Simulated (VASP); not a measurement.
# Density of states of PbO

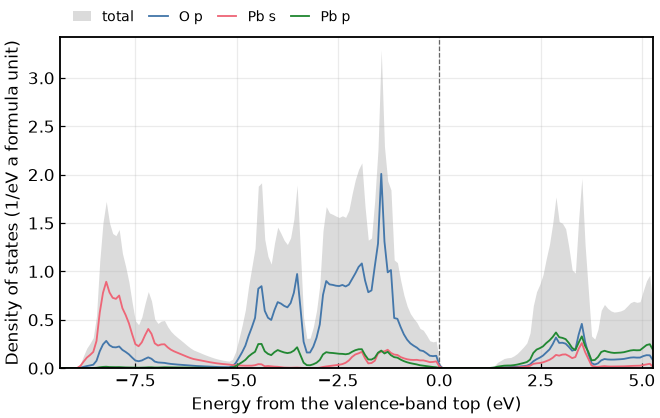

Litharge (PbO) (space group P4/nmm, No. 129); a = 3.946 Å and c = 4.875 Å. Calculated in VASP with the LDA functional (7 × 7 × 6 k-points). The cell was relaxed with LDA. Zero is the top of the valence band.

A gap of 1.28 eV parts the filled from the empty states on this mesh. A run along a band path gives 1.00 eV. The filled states reach without a break from zero down to about −8.9 eV and hold 8 electrons a formula unit; taken together they are mainly O p (about 40 %). The run's other 12 electrons a formula unit lie deeper. Gaps from LDA tend to be too small. The curves by orbital and the shares of the total count only what lies inside spheres round the atoms; the rest lies between them. No spin–orbit coupling is included, which for Pb changes the states noticeably. PbO is reported in other crystal structures too.

Measured cost: 33 s on 4 MPI ranks of Intel Xeon Platinum 8488C (Sapphire Rapids), shared host (VASP, SCF and DOS, LDA, PbO, 4 atoms, k-mesh 7×7×6, cutoff 520 eV).
